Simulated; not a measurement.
# BH2+ (singlet): one geometry, many settings at scale of all distances = 1.960

What do other methods and options give for BH2+ (singlet) at this geometry, and how long do they take?

Method: the settings change from run to run; program: unnamed code, Gaussian basis.

17 further runs of the same task are left out: 9 that didn't finish, 8 set aside as unsound or not needed.

## Step 1: The geometry

The geometry derives from a PBE0/def2-TZVP stationary point (not a proven minimum). All distances are scaled together.

3 atoms, charge 1, spin multiplicity 1.

Atoms are counted from 1 here; the program's logs count them from 0.

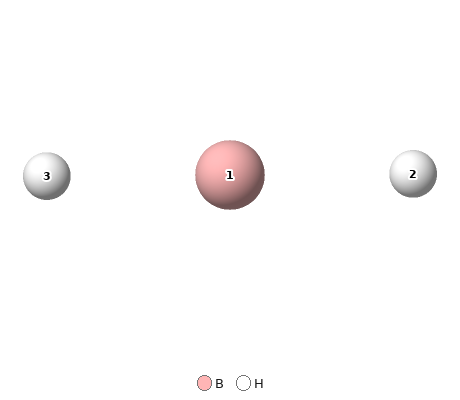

The geometry (boron pink, hydrogen white); atoms are numbered from 1 in the order of the file.

## Step 2: CASSCF(4,3)/STO-3G

Input file in.yaml:

```yaml
crystal:
  periodic: [false, false, false]
  atoms:
    - {symbol: B, position_ang: [0.000000, 0.000000, 0.000000]}
    - {symbol: H, position_ang: [0.000000, 0.000000, -2.311195]}
    - {symbol: H, position_ang: [0.000000, 0.000000, 2.311195]}
basis:
  gaussian: {orbitals: STO-3G}
total_charge: 1
correlation: {active_space: {window: {electrons: 4, orbitals: 3}, states: [{multiplicity: 1, weights: [1, 0.5, 1]}, {multiplicity: 3, weights: [1]}], root: 1}}
accuracy: high
```

Run with:

```sh
> dft run in.yaml --threads 1 --pin off --events-out ev --progress --plain --max-ram 2393MiB
```

Standard output:

```text
Functional definition: HF
  name "HF"
  cite "Fock, Z. Phys. 61, 126 (1930) doi:10.1007/BF01340294"
  parent pbe
  exchange = exact_x
  correlation = 0
91 factors; integrals over basis functions are off by at most 6.0e-9 eV
mean field evaluation 1: about -672.5125 eV, gradient 7.3e0 eV
mean field evaluation 2: about -672.5084 eV, gradient 7.2e0 eV
mean field evaluation 4: about -673.2346 eV, gradient 1.3e0 eV
mean field evaluation 8: about -673.2656 eV, gradient 1.3e-4 eV
mean field -673.26557821 eV, -24.7420536435 hartree, gradient 2.1e-8 eV, S^2 0.000000; 0 other end points of the search recorded, 0 dependent functions left out
reference -673.26557821 eV, -24.7420536435 hartree; 3, 3 occupied and 4, 4 virtual orbitals, 91 factors
state -675.85973126 eV, -24.8373870098 hartree
state -668.35126225 eV, -24.5614558630 hartree
state -666.41759393 eV, -24.4903948630 hartree
state -676.19174536 eV, -24.8495883029 hartree
Total energy: -668.35126225 eV, -24.5614558630 hartree
```

Run time: 0.06 s. Hardware: 1 thread of Arm Neoverse V2, shared host.

From the report: 9 determinants; active occupations (of the averaged states) 1.89, 1.21, 0.90.

## Step 3: MRCISD+Q(relaxed)(4,6)/def2-mTZVP

Input file in.yaml:

```yaml
crystal:
  periodic: [false, false, false]
  atoms:
    - {symbol: B, position_ang: [0.000000, 0.000000, 0.000000]}
    - {symbol: H, position_ang: [0.000000, 0.000000, -2.311195]}
    - {symbol: H, position_ang: [0.000000, 0.000000, 2.311195]}
basis:
  gaussian: {orbitals: def2-mTZVP}
total_charge: 1
hamiltonian: {pseudopotentials: {relativity: none}}
correlation: {method: fic_mrcisd_q_relaxed, electrons: valence, active_space: {window: {electrons: 4, orbitals: 6}, states: [{multiplicity: 1, weights: [0.5, 1, 1]}, {multiplicity: 3, weights: [1]}]}}
accuracy: high
```

Launched as before.

Standard output:

```text
Functional definition: HF
  name "HF"
  cite "Fock, Z. Phys. 61, 126 (1930) doi:10.1007/BF01340294"
  parent pbe
  exchange = exact_x
  correlation = 0
461 factors; integrals over basis functions are off by at most 4.5e-9 eV
mean field evaluation 1: about -684.1510 eV, gradient 3.9e0 eV
mean field evaluation 2: about -684.1503 eV, gradient 3.9e0 eV
mean field evaluation 4: about -684.4079 eV, gradient 6.4e-1 eV
mean field evaluation 8: about -684.4152 eV, gradient 3.7e-4 eV
mean field -684.41518973 eV, -25.1517943092 hartree, gradient 2.4e-8 eV, S^2 0.000000; 0 other end points of the search recorded, 0 dependent functions left out; unrestricted orbitals would lower it
reference -684.41518973 eV, -25.1517943092 hartree; 3, 3 occupied and 22, 22 virtual orbitals, 461 factors
state -688.55881451 eV, -25.3040697114 hartree
state -684.84920648 eV, -25.1677441306 hartree
state -684.83017843 eV, -25.1670448627 hartree
contracted CI cycle   1: correlation 0.00000000 eV, 0.0000000000 hartree, residual 3.64e0 eV
contracted CI cycle   2: correlation -0.20934438 eV, -0.0076932641 hartree, residual 8.54e-1 eV
contracted CI cycle   3: correlation -0.22765385 eV, -0.0083661248 hartree, residual 3.51e-1 eV
contracted CI cycle   4: correlation -0.23071960 eV, -0.0084787890 hartree, residual 1.86e-1 eV
contracted CI cycle   5: correlation -0.23166667 eV, -0.0085135932 hartree, residual 1.06e-1 eV
contracted CI cycle   6: correlation -0.23193069 eV, -0.0085232957 hartree, residual 4.75e-2 eV
contracted CI cycle   7: correlation -0.23197799 eV, -0.0085250340 hartree, residual 2.27e-2 eV
contracted CI cycle   8: correlation -0.23199459 eV, -0.0085256438 hartree, residual 1.42e-2 eV
contracted CI cycle   9: correlation -0.23200005 eV, -0.0085258445 hartree, residual 8.57e-3 eV
contracted CI cycle  10: correlation -0.23200153 eV, -0.0085258991 hartree, residual 3.16e-3 eV
contracted CI cycle  11: correlation -0.23200169 eV, -0.0085259049 hartree, residual 1.02e-3 eV
contracted CI cycle  12: correlation -0.23200171 eV, -0.0085259056 hartree, residual 3.35e-4 eV
contracted CI cycle  13: correlation -0.23200171 eV, -0.0085259057 hartree, residual 1.34e-4 eV
contracted CI cycle  14: correlation -0.23200171 eV, -0.0085259057 hartree, residual 4.33e-5 eV
contracted CI cycle  15: correlation -0.23200171 eV, -0.0085259057 hartree, residual 1.44e-5 eV
state -688.55881451 eV, -25.3040697114 hartree; corrected -688.79215389 eV, -25.3126447755 hartree
contracted CI cycle   1: correlation 0.00000000 eV, 0.0000000000 hartree, residual 4.21e0 eV
contracted CI cycle   2: correlation -0.33387251 eV, -0.0122695885 hartree, residual 1.02e0 eV
contracted CI cycle   3: correlation -0.37474200 eV, -0.0137715145 hartree, residual 8.62e-1 eV
contracted CI cycle   4: correlation -0.49991408 eV, -0.0183715037 hartree, residual 3.63e0 eV
contracted CI cycle   5: correlation -0.34819035 eV, -0.0127957595 hartree, residual 8.01e-1 eV
contracted CI cycle   6: correlation -0.36415089 eV, -0.0133822982 hartree, residual 4.22e-1 eV
contracted CI cycle   7: correlation -0.37009046 eV, -0.0136005735 hartree, residual 2.68e-1 eV
contracted CI cycle   8: correlation -0.37130293 eV, -0.0136451309 hartree, residual 1.49e-1 eV
contracted CI cycle   9: correlation -0.37177981 eV, -0.0136626562 hartree, residual 8.77e-2 eV
contracted CI cycle  10: correlation -0.37203779 eV, -0.0136721368 hartree, residual 6.52e-2 eV
contracted CI cycle  11: correlation -0.37175650 eV, -0.0136617993 hartree, residual 1.08e-1 eV
contracted CI cycle  12: correlation -0.37189768 eV, -0.0136669878 hartree, residual 2.70e-2 eV
contracted CI cycle  13: correlation -0.37191176 eV, -0.0136675052 hartree, residual 1.61e-2 eV
contracted CI cycle  14: correlation -0.37191805 eV, -0.0136677361 hartree, residual 7.71e-3 eV
contracted CI cycle  15: correlation -0.37191921 eV, -0.0136677788 hartree, residual 2.74e-3 eV
contracted CI cycle  16: correlation -0.37191969 eV, -0.0136677966 hartree, residual 4.85e-3 eV
contracted CI cycle  17: correlation -0.37191896 eV, -0.0136677699 hartree, residual 3.91e-3 eV
contracted CI cycle  18: correlation -0.37191922 eV, -0.0136677791 hartree, residual 1.43e-3 eV
contracted CI cycle  19: correlation -0.37191926 eV, -0.0136677809 hartree, residual 7.36e-4 eV
contracted CI cycle  20: correlation -0.37191928 eV, -0.0136677813 hartree, residual 3.04e-4 eV
contracted CI cycle  21: correlation -0.37191928 eV, -0.0136677814 hartree, residual 1.54e-4 eV
contracted CI cycle  22: correlation -0.37191928 eV, -0.0136677814 hartree, residual 1.57e-4 eV
contracted CI cycle  23: correlation -0.37191928 eV, -0.0136677813 hartree, residual 3.59e-4 eV
contracted CI cycle  24: correlation -0.37191928 eV, -0.0136677814 hartree, residual 8.93e-5 eV
contracted CI cycle  25: correlation -0.37191928 eV, -0.0136677814 hartree, residual 4.09e-5 eV
contracted CI cycle  26: correlation -0.37191928 eV, -0.0136677814 hartree, residual 2.41e-5 eV
contracted CI cycle  27: correlation -0.37191928 eV, -0.0136677814 hartree, residual 1.23e-5 eV
state -684.84920648 eV, -25.1677441306 hartree; corrected -685.22541974 eV, -25.1815697130 hartree
contracted CI cycle   1: correlation 0.00000000 eV, 0.0000000000 hartree, residual 4.52e0 eV
contracted CI cycle   2: correlation -0.38839975 eV, -0.0142734275 hartree, residual 1.07e0 eV
contracted CI cycle   3: correlation -0.42873425 eV, -0.0157556930 hartree, residual 6.28e-1 eV
contracted CI cycle   4: correlation -0.44133028 eV, -0.0162185886 hartree, residual 3.48e-1 eV
contracted CI cycle   5: correlation -0.44448039 eV, -0.0163343530 hartree, residual 1.63e-1 eV
contracted CI cycle   6: correlation -0.44500948 eV, -0.0163537969 hartree, residual 5.95e-2 eV
contracted CI cycle   7: correlation -0.44507968 eV, -0.0163563765 hartree, residual 2.41e-2 eV
contracted CI cycle   8: correlation -0.44509032 eV, -0.0163567675 hartree, residual 6.55e-3 eV
contracted CI cycle   9: correlation -0.44509121 eV, -0.0163568001 hartree, residual 2.18e-3 eV
contracted CI cycle  10: correlation -0.44509131 eV, -0.0163568040 hartree, residual 7.93e-4 eV
contracted CI cycle  11: correlation -0.44509132 eV, -0.0163568044 hartree, residual 3.16e-4 eV
contracted CI cycle  12: correlation -0.44509132 eV, -0.0163568045 hartree, residual 8.66e-5 eV
contracted CI cycle  13: correlation -0.44509132 eV, -0.0163568045 hartree, residual 3.14e-5 eV
contracted CI cycle  14: correlation -0.44509132 eV, -0.0163568045 hartree, residual 9.55e-6 eV
state -684.83017843 eV, -25.1670448627 hartree; corrected -685.28170989 eV, -25.1836383379 hartree
state -688.22392317 eV, -25.2917626816 hartree
contracted CI cycle   1: correlation -0.00000000 eV, -0.0000000000 hartree, residual 3.30e0 eV
contracted CI cycle   2: correlation -0.17688920 eV, -0.0065005583 hartree, residual 7.80e-1 eV
contracted CI cycle   3: correlation -0.19072649 eV, -0.0070090692 hartree, residual 2.46e-1 eV
contracted CI cycle   4: correlation -0.19209352 eV, -0.0070593065 hartree, residual 9.51e-2 eV
contracted CI cycle   5: correlation -0.19232851 eV, -0.0070679423 hartree, residual 3.79e-2 eV
contracted CI cycle   6: correlation -0.19235836 eV, -0.0070690393 hartree, residual 1.51e-2 eV
contracted CI cycle   7: correlation -0.19236381 eV, -0.0070692395 hartree, residual 5.58e-3 eV
contracted CI cycle   8: correlation -0.19236485 eV, -0.0070692777 hartree, residual 3.05e-3 eV
contracted CI cycle   9: correlation -0.19236510 eV, -0.0070692872 hartree, residual 1.36e-3 eV
contracted CI cycle  10: correlation -0.19236514 eV, -0.0070692886 hartree, residual 4.35e-4 eV
contracted CI cycle  11: correlation -0.19236515 eV, -0.0070692887 hartree, residual 1.09e-4 eV
contracted CI cycle  12: correlation -0.19236515 eV, -0.0070692887 hartree, residual 2.85e-5 eV
state -688.22392317 eV, -25.2917626816 hartree; corrected -688.41729096 eV, -25.2988688169 hartree
Total energy: -686.66299930 eV, -25.2343997873 hartree
```

Wall time 1.5 s (1 thread of Arm Neoverse V2, shared host).

From the report: 57 determinants; active occupations (of the averaged states) 1.67, 1.08, 0.71, 0.32, 0.20, 0.03.

## Step 4: CISDTQ/STO-3G

Input file in.yaml:

```yaml
crystal:
  periodic: [false, false, false]
  atoms:
    - {symbol: B, position_ang: [0.000000, 0.000000, 0.000000]}
    - {symbol: H, position_ang: [0.000000, 0.000000, -2.311195]}
    - {symbol: H, position_ang: [0.000000, 0.000000, 2.311195]}
basis:
  gaussian: {orbitals: STO-3G}
total_charge: 1
hamiltonian: {pseudopotentials: {relativity: none}}
correlation: {active_space: {ras: {orbitals: [2, 0, 4], electrons: 4, max_holes: 4, max_particles: 4}, fixed_orbitals: true}}
```

Same command.

Standard output:

```text
Functional definition: HF
  name "HF"
  cite "Fock, Z. Phys. 61, 126 (1930) doi:10.1007/BF01340294"
  parent pbe
  exchange = exact_x
  correlation = 0
82 factors; integrals over basis functions are off by at most 1.5e-4 eV
mean field evaluation 1: about -672.5125 eV, gradient 7.3e0 eV
mean field evaluation 2: about -672.5084 eV, gradient 7.2e0 eV
mean field evaluation 4: about -673.2347 eV, gradient 1.3e0 eV
mean field evaluation 8: about -673.2657 eV, gradient 1.3e-4 eV
mean field -673.26566989 eV, -24.7420570127 hartree, gradient 4.9e-7 eV, S^2 0.000000; 0 other end points of the search recorded, 0 dependent functions left out
reference -673.26566989 eV, -24.7420570127 hartree; 3, 3 occupied and 4, 4 virtual orbitals, 82 factors
state -679.14003644 eV, -24.9579360014 hartree
Total energy: -679.14003644 eV, -24.9579360014 hartree
```

Run time: 0.06 s. Hardware: 1 thread of Arm Neoverse V2, shared host.

From the report: 37 determinants.

## Step 5: FCI states/STO-3G

Input file in.yaml:

```yaml
crystal:
  periodic: [false, false, false]
  atoms:
    - {symbol: B, position_ang: [0.000000, 0.000000, 0.000000]}
    - {symbol: H, position_ang: [0.000000, 0.000000, -2.311195]}
    - {symbol: H, position_ang: [0.000000, 0.000000, 2.311195]}
basis:
  gaussian: {orbitals: STO-3G}
total_charge: 1
correlation: {active_space: {window: {electrons: 4, orbitals: 6}, states: [{multiplicity: 1, weights: [1, 1, 1, 1]}], fixed_orbitals: true}}
```

Launched as before.

Standard output:

```text
Functional definition: HF
  name "HF"
  cite "Fock, Z. Phys. 61, 126 (1930) doi:10.1007/BF01340294"
  parent pbe
  exchange = exact_x
  correlation = 0
91 factors; integrals over basis functions are off by at most 1.7e-8 eV
mean field evaluation 1: about -672.5125 eV, gradient 7.3e0 eV
mean field evaluation 2: about -672.5084 eV, gradient 7.2e0 eV
mean field evaluation 4: about -673.2346 eV, gradient 1.3e0 eV
mean field evaluation 8: about -673.2656 eV, gradient 1.3e-4 eV
mean field -673.26557821 eV, -24.7420536435 hartree, gradient 5.5e-7 eV, S^2 0.000000; 0 other end points of the search recorded, 0 dependent functions left out
reference -673.26557821 eV, -24.7420536435 hartree; 3, 3 occupied and 4, 4 virtual orbitals, 91 factors
state -679.14003015 eV, -24.9579357704 hartree
state -675.27736894 eV, -24.8159855892 hartree
state -675.17470215 eV, -24.8122126543 hartree
state -675.17470215 eV, -24.8122126543 hartree
Total energy: -676.19170085 eV, -24.8495866671 hartree
```

It took 0.06 s on 1 thread of Arm Neoverse V2, shared host.

## Step 6: CCSD on RHF/def2-TZVP

Input file in.yaml:

```yaml
crystal:
  periodic: [false, false, false]
  atoms:
    - {symbol: B, position_ang: [0.000000, 0.000000, 0.000000]}
    - {symbol: H, position_ang: [0.000000, 0.000000, -2.311195]}
    - {symbol: H, position_ang: [0.000000, 0.000000, 2.311195]}
basis:
  gaussian: {orbitals: def2-TZVP}
total_charge: 1
magnetization: {spin_polarized: false}
correlation: {method: ccsd, electrons: valence}
scf: {lower_state_search: off}
```

Same command.

Standard output, cut to the lines that bear on the results:

```text
Functional definition: HF
  name "HF"
  cite "Fock, Z. Phys. 61, 126 (1930) doi:10.1007/BF01340294"
  parent pbe
[...]
286 factors; integrals over basis functions are off by at most 1.8e-3 eV
[...]
mean field -684.54219703 eV, -25.1564617415 hartree, gradient 8.9e-7 eV, S^2 0.000000; 0 other end points of the search recorded, 0 dependent functions left out
1 core orbitals not correlated: weight in the atoms' cores, before any rotation towards them, 1.000 or more for the frozen orbitals, at most 0.000 for the correlated occupied ones
reference -684.54219703 eV, -25.1564617415 hartree; 2, 2 occupied and 40, 40 virtual orbitals, 286 factors
second order -2.70964497 eV of doubles, -0.00000000 eV of singles
cycle   1  -3.08481637 eV  change   -7.1e-1 eV  update   1.3e-1
[...]
cycle  15  -4.30481609 eV  change    1.3e-6 eV  update   5.0e-7
WARN: these amplitudes may be one of several solutions (largest doubles amplitude 0.55, level shift 2.01 eV)
Total energy: -688.84701312 eV, -25.3146608149 hartree
Checks for a lower state left out: stability, starts, cluster_reference, orbital_swaps, neighbouring_geometries, increment
```

Wall time 0.33 s (1 thread of Arm Neoverse V2, shared host).

From the report: correlation -4.3048 eV; T1 0.077; largest double amplitude 0.55. The report flags that the cluster equations may have other roots.

## Step 7: CCSDT(Q)/B on RHF/STO-3G

in.yaml: that of step 6 with these lines changed.

```diff
@@ -7,6 +7,7 @@
 basis:
-  gaussian: {orbitals: def2-TZVP}
+  gaussian: {orbitals: STO-3G, fitting: {mean_field: def2-universal-jkfit}}
 total_charge: 1
 magnetization: {spin_polarized: false}
-correlation: {method: ccsd, electrons: valence}
+correlation: {method: ccsdt_q_b, electrons: outside_noble_gas}
 scf: {lower_state_search: off}
+output: {forces: true}
```

The command is unchanged.

Standard output, cut to the lines that bear on the results:

```text
Functional definition: HF
  name "HF"
  cite "Fock, Z. Phys. 61, 126 (1930) doi:10.1007/BF01340294"
  parent pbe
[...]
111 factors; integrals over basis functions are off by at most 7.5e-3 eV
[...]
mean field -673.27034610 eV, -24.7422288603 hartree, gradient 1.8e-6 eV, S^2 0.000000; 0 other end points of the search recorded, 0 dependent functions left out; unrestricted orbitals would lower it
1 core orbitals not correlated: weight in the atoms' cores, before any rotation towards them, 1.000 or more for the frozen orbitals, at most 0.000 for the correlated occupied ones
reference -673.27034610 eV, -24.7422288603 hartree; 2, 2 occupied and 4, 4 virtual orbitals, 111 factors
second order -3.12742671 eV of doubles, -0.00000000 eV of singles
cycle   1  -3.03917832 eV  change    -1.2e0 eV  update   1.6e-1
[...]
cycle  25  -5.95029495 eV  change   -1.4e-7 eV  update   2.9e-8
perturbative correction 0.11674332 eV, 0.0042902379 hartree
WARN: these amplitudes may be one of several solutions (largest doubles amplitude 0.79, level shift 7.14 eV)
[...]
Total energy: -679.10389773 eV, -24.9566079284 hartree
Atom 0 at     0.000000     0.000000     0.000000 Å, force     0.000000    -0.000000    -0.000000 eV/Å
Atom 1 at     0.000000     0.000000    -2.311195 Å, force     0.000000     0.000000     1.067484 eV/Å
Atom 2 at     0.000000     0.000000     2.311195 Å, force    -0.000000    -0.000000    -1.067484 eV/Å
Dipole moment:     0.000000    -0.000000     0.000000 e Å
Checks for a lower state left out: starts, cluster_reference, orbital_swaps, neighbouring_geometries, increment
```

It took 0.42 s on 1 thread of Arm Neoverse V2, shared host.

From the report: correlation -5.8336 eV; T1 0.121; largest double amplitude 0.79. The report flags that the cluster equations may have other roots.

## Step 8: NEVPT2(4,9)/6-31G

Input file in.yaml:

```yaml
crystal:
  periodic: [false, false, false]
  atoms:
    - {symbol: B, position_ang: [0.000000, 0.000000, 0.000000]}
    - {symbol: H, position_ang: [0.000000, 0.000000, -2.311195]}
    - {symbol: H, position_ang: [0.000000, 0.000000, 2.311195]}
basis:
  gaussian: {orbitals: 6-31G}
total_charge: 1
correlation: {method: sc_nevpt2, electrons: outside_noble_gas, active_space: {window: {electrons: 4, orbitals: 9}, states: [{multiplicity: 1, weights: [1, 1, 1, 0.5]}, {multiplicity: 3, weights: [1]}], root: 3}}
scf: {lower_state_search: off}
output: {forces: true}
```

Same command.

Standard output, cut to the lines that bear on the results:

```text
Functional definition: HF
  name "HF"
  cite "Fock, Z. Phys. 61, 126 (1930) doi:10.1007/BF01340294"
  parent pbe
[...]
284 factors; integrals over basis functions are off by at most 5.6e-8 eV
[...]
mean field -684.28250094 eV, -25.1469180864 hartree, gradient 1.9e-6 eV, S^2 0.000000; 0 other end points of the search recorded, 0 dependent functions left out
reference -684.28250094 eV, -25.1469180864 hartree; 3, 3 occupied and 10, 10 virtual orbitals, 284 factors
state -688.50712866 eV, -25.3021702914 hartree
state -684.83231476 eV, -25.1671233715 hartree
state -684.82001083 eV, -25.1666712102 hartree
state -684.68003287 eV, -25.1615271152 hartree
state -688.50712866 eV, -25.3021702914 hartree; corrected -688.52413564 eV, -25.3027952863 hartree
state -684.83231476 eV, -25.1671233715 hartree; corrected -684.85554832 eV, -25.1679771889 hartree
state -684.82001083 eV, -25.1666712102 hartree; corrected -684.82520048 eV, -25.1668619265 hartree
state -684.68003287 eV, -25.1615271152 hartree; corrected -684.77576104 eV, -25.1650450607 hartree
state -688.16546213 eV, -25.2896142779 hartree
state -688.16546213 eV, -25.2896142779 hartree; corrected -688.17911324 eV, -25.2901159471 hartree
[...]
Total energy: -684.77576104 eV, -25.1650450607 hartree
Atom 0 at     0.000000     0.000000     0.000000 Å, force    -0.000000    -0.000000    -0.000000 eV/Å
Atom 1 at     0.000000     0.000000    -2.311195 Å, force    -0.000000    -0.000000     1.120532 eV/Å
Atom 2 at     0.000000     0.000000     2.311195 Å, force     0.000000     0.000000    -1.120532 eV/Å
Dipole moment:    -0.000000    -0.000000     0.000000 e Å
Checks for a lower state left out: stability, starts, cluster_reference, orbital_swaps, neighbouring_geometries, increment
```

Run time: 10 s. Hardware: 1 thread of Arm Neoverse V2, shared host.

From the report: 324 determinants; active occupations (of the averaged states) 1.70, 1.10, 0.64, 0.25, 0.16, 0.14, 0.00, 0.00, 0.00.

[end of part 1 of 2]
